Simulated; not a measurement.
# Monte Carlo simulation of the spins in AlFe₃

AlFe₃, cubic, space group Fm3̄m (No. 225), with a = 5.774 Å. Classical Heisenberg spins (648 of them), simulated by Monte Carlo with exchange couplings computed with LDA.

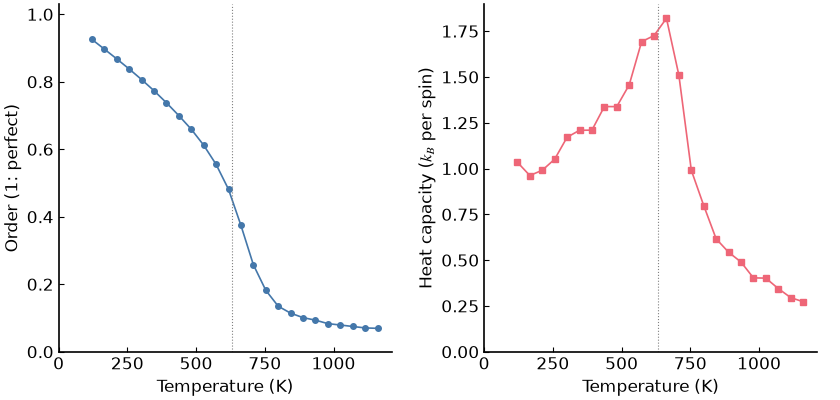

The heat capacity peaks near 632 K, where the ferromagnetic order breaks down; the grid of temperatures makes this uncertain by some 45 K. Mean-field theory with the same couplings puts the transition at 1018 K, about 60 % higher, because it leaves out the fluctuations of neighbouring spins. Couplings and temperature belong to the order that was computed; the real material may order differently. Above the peak a little order remains because the simulated piece of crystal is finite, and the scatter of the points is statistical. Towards low temperature the heat capacity tends to one k_B per spin, not to zero: the spins are classical vectors.

The run says nothing on whether this crystal structure is the stable one.

Cost of the run (SCF, exchange couplings and bands, from a saved state, LDA, spin-polarised, AlFe3, 4 atoms, k-mesh 14×14×14, cutoff 420 eV): 30 min of wall time on 2 threads of Arm Neoverse V2, shared host. The earlier runs whose files it reads are not counted.
